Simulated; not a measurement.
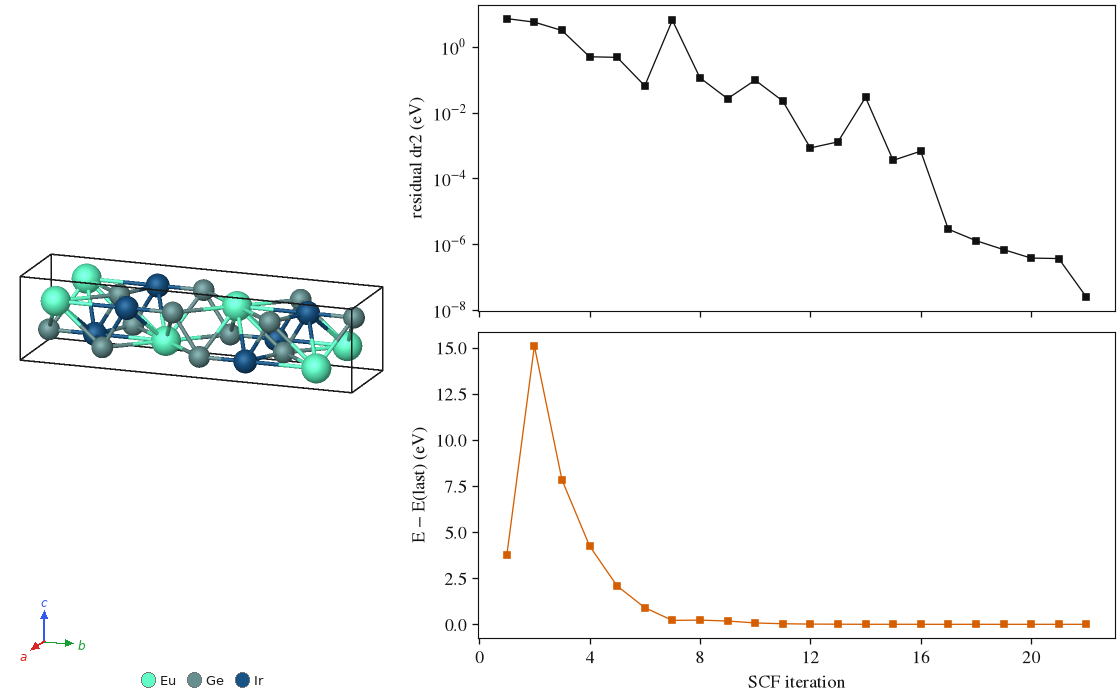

Beside the plot: the structure in its conventional cell.

The plot shows the SCF iterations of a calculation: density residual dr2, Harris–Foulkes energy less its last value. dr2 is the charge part; the magnetisation has a residual of its own.

EuGe₂Ir (8 atoms in the cell), run with an electronic-structure code.

```
crystal:
  lattice:
    - [2.1829570082, -8.6379132124, 0.0]
    - [2.1829570082, 8.6379132124, 0.0]
    - [0.0, 0.0, 4.2345033599]
  atoms:
    - { symbol: Eu, position: [0.89269187, 0.10730813, 0.25], spin: 7.34 }
    - { symbol: Eu, position: [0.10730813, 0.89269187, 0.75], spin: 7.34 }
    - { symbol: Ge, position: [0.4597249799, 0.5402750201, 0.75] }
    - { symbol: Ge, position: [0.5402750201, 0.4597249799, 0.25] }
    - { symbol: Ge, position: [0.2476112196, 0.7523887804, 0.25] }
    - { symbol: Ge, position: [0.7523887804, 0.2476112196, 0.75] }
    - { symbol: Ir, position: [0.6787871329, 0.3212128671, 0.25] }
    - { symbol: Ir, position: [0.3212128671, 0.6787871329, 0.75] }
basis:
  ecutwfc: 420
kpoints:
  mp_grid: { grid: [12, 12, 12] }
hamiltonian:
  xc: pbesol
scf:
  occupations: { method: methfessel_paxton, width: 0.15 }
  lower_state_search: "off"
output:
  forces: true
  eigenvalues: true
  stress: true
magnetization:
  spin_polarized: true
```

Command:
```bash
dft run input.yaml --threads 8 --pin off --max-ram 14336MiB --backend cpu --events-out ev --progress --plain --runs-dir out
```

Question: Did the calculation converge?

Answer: Converged, in 22 iterations. The residual falls unevenly and jumps up by a factor of two or more 3 times on the way down, most sharply at step 7 (by a factor of about 100). The program keeps the magnetisation out of the quasi-Newton mixer until iteration 12 and then restarts the mixer with it. From the first spectrum the program read the system as a metal and chose the Kerker preconditioner.

The run behind this (8 atoms in its input) took 2.9 min of wall time on 8 threads of Arm Neoverse V1, with a peak memory of 4.5 GiB. The host was shared with other jobs. The program was a development build.
